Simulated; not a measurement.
# Y: 5 runs along one coordinate

System: Y (P6₃/mmc, 2 atoms in the cell).
Method: DFT PBE, scalar-relativistic, plane waves, PAW, no spin polarisation.

The 5 runs differ only in the geometry, by a strain of the cell at fixed fractional positions. Against run 3, the strain is εxx = η and εyy = η. The structure derives from an entry of the Crystallography Open Database.

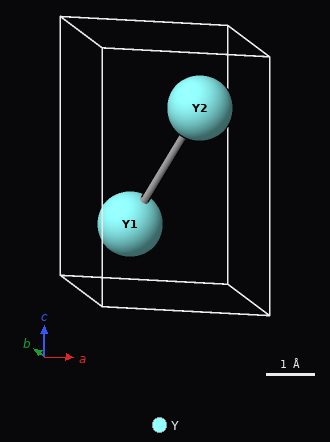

Figure 1. The structure of run 3 (ball-and-stick view of the cell of the calculation, seen slightly off an axis; atoms are numbered from 1 in the order of the input). An atom can appear more than once, as a periodic image.

### Input of run 3
```yaml
crystal:
  lattice:
    - [3.6514992371, 0.0, 0.0]
    - [-1.8257496185, 3.1622911012, 0.0]
    - [0.0, 0.0, 5.517504]
  atoms:
    - { symbol: "Y", position: [0.3333333333, 0.6666666667, 0.25] }
    - { symbol: "Y", position: [0.6666666667, 0.3333333333, 0.75] }
basis:
  ecutwfc: 420
kpoints:
  mp_grid: { grid: [18, 18, 8] }
hamiltonian:
  xc: pbe
scf:
  occupations: { method: gaussian, width: 0.15 }
output:
  forces: true
  stress: true
  eigenvalues: true
```

Command:
```bash
dft run input.yaml --threads 1 --pin off --max-ram 2560MiB --backend cpu --events-out ev --progress --plain --runs-dir out
```

Lattice vectors (Å) and fractional positions of run 3:
```
   3.651499    0.000000    0.000000
  -1.825750    3.162291    0.000000
   0.000000    0.000000    5.517504
Y   0.333333  0.666667  0.250000
Y   0.666667  0.333333  0.750000
```

Run 2 differs from it as follows:
```diff
-    - [3.6514992371, 0.0, 0.0]
-    - [-1.8257496185, 3.1622911012, 0.0]
+    - [3.5054392676, 0.0, 0.0]
+    - [-1.7527196338, 3.0357994572, 0.0]
```

### Results, with one run withheld

| run | strain parameter η (%) | free energy per atom, from the lowest run given (meV) | pressure (GPa) |
| --- | --- | --- | --- |
| 1 | −8.0000 | 173.05 | 10.44 |
| 2 | −4.0000 | ? | ? |
| 3 | 0.0000 | 0.00 | 1.36 |
| 4 | 4.0000 | 19.86 | −1.75 |
| 5 | 8.0000 | 94.36 | −3.96 |

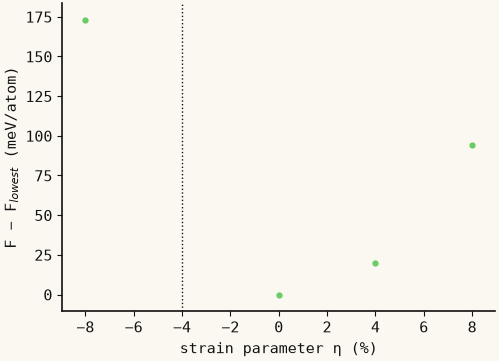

Figure 2. Free energy per atom of the runs given; the dotted line marks run 2.

Fit the runs given and predict run 2.

A quadratic polynomial in the coordinate, fitted to the 4 runs given, misses them by at most 3.55 meV per atom. With x = η − 1.0000, it reads F = −0.088111 − 0.69821 x + 2.0544 x² (meV per atom). At run 2 it gives 54.76 meV per atom, and the run itself gives 48.04. The fit has its minimum at η = 1.1699 %. The fit misses that run by 6.72 meV per atom.

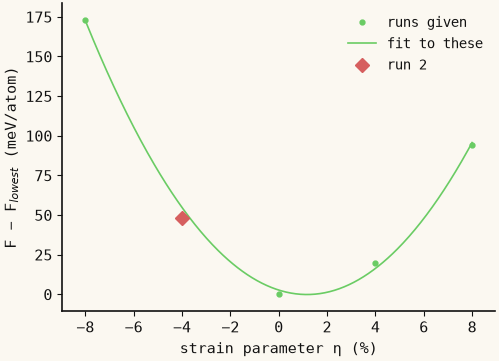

Figure 3. The fit and the withheld run.

### Output, shortened to warnings, some set-up lines, iterations and results (run 2)
```
Basis set: ecut = 420 eV, 1117 PW (Γ), exchange–correlation on 48×48×80 points (8 copies of the dense FFT grid, shifted against one another)
Symmetry: 24 space group operations
k-points: 185 of 2592
Initial density: superposition of atomic densities (neutral atoms: chi_scale 0, normalization atom), corrected by the library's trained network
[...]
SCF iter   1: F=—  HF=-7697.247548 eV  |F-HF|=—  |Δ(HF+E_count)|=         —  Δρ=1.79e-3  dr2=1.90e-3  ethr=1.77e-3  ⟨swp⟩=4.5  Hψ=12087  notcnv=0
SCF iter   2: F=—  HF=-7697.247614 eV  |F-HF|=—  |Δ(HF+E_count)|=   6.66e-5  Δρ=1.19e-3  dr2=8.28e-4  ethr=8.64e-6  ⟨swp⟩=2.2  Hψ=5958  notcnv=0
SCF iter   3: F=—  HF=-7697.247705 eV  |F-HF|=—  |Δ(HF+E_count)|=   9.06e-5  Δρ=2.86e-4  dr2=5.41e-5  ethr=3.77e-6  ⟨swp⟩=2.1  Hψ=3291  notcnv=0
SCF iter   4: F=—  HF=-7697.247690 eV  |F-HF|=—  |Δ(HF+E_count)|=   1.47e-5  Δρ=1.67e-4  dr2=1.21e-5  ethr=2.46e-7  ⟨swp⟩=2.3  Hψ=4256  notcnv=0
SCF iter   5: F=-7697.247687 eV  HF=-7697.247687 eV  |F-HF|=5.24e-8  |Δ(HF+E_count)|=   2.89e-6  Δρ=1.55e-5  dr2=6.91e-8  ethr=5.48e-8  ⟨swp⟩=2.0  Hψ=4604  notcnv=0
SCF iter   6: F=-7697.247687 eV  HF=-7697.247687 eV  |F-HF|=5.42e-9  |Δ(HF+E_count)|=   6.92e-8  Δρ=4.82e-6  dr2=9.98e-9  ethr=3.14e-10  ⟨swp⟩=2.2  Hψ=10440  notcnv=0
SCF 1 converged in 6 iterations: F = -7697.247687 eV  dr2 = 9.98e-9
SCF converged after 6 iterations
Free energy (F): -7697.247687 eV
Harris-Foulkes:  -7697.247687 eV  (|F-HF|=5.42e-9)
Internal energy: -7697.207469 eV  (E = F + TS)
E sigma→0 (E₀):  -7697.227578 eV
Entropy (-TS):   -0.040218 eV (-20.109 meV/atom)
Fermi energy:    10.671120 eV
--- Per-component energies (eV) ---
  E_band       = -210.352025
  E_kinetic    = 613.494581
  E_local      = -1145.828301  (includes V_loc(G=0)·N_el)
  E_nonlocal   = 100.908194
  E_hartree    = 363.670432
  E_xc         = -347.546587
  E_vxc        = -399.357911  (∫ρ·V_xc dr)
  E_paw        = -5650.993465  (= ΣΔE_a)
  E_vpaw       = -106.906424  (= ΣTr[D̂ρ^β])
  E_aug_tail   = 0.000006  (compensation charges beyond the density's cutoff)
  E_ewald      = -1630.912330
  E_smearing   = -0.040218  (= −TS)
  E_closure    = -0.000000  (closes the sum)
  Σ components = -7697.247687   (vs F -7697.247687, Δ=0.00e0)
--- Forces (eV/Å), atoms counted from 1 ---
  atom   1  Y      0.00000000     0.00000000    -0.00000000
  atom   2  Y      0.00000000    -0.00000000     0.00000000
  max |Σ_I F_I| component: 0.00e0 eV/Å
--- Stress (GPa, compression-positive) ---
        5.568595       0.000000       0.000000
        0.000000       5.568595      -0.000000
        0.000000      -0.000000       5.002695
  P = ⅓ Tr σ = 5.3800 GPa (53.800 kbar)
```

Timing: 5 timed runs behind this (PBE single point; inputs of 2 atoms) took 4.7 to 7 s of wall time each (median 5.2 s), on one thread of virtual AMD Turin (Zen 5). The hosts were shared, and the program was a development build.
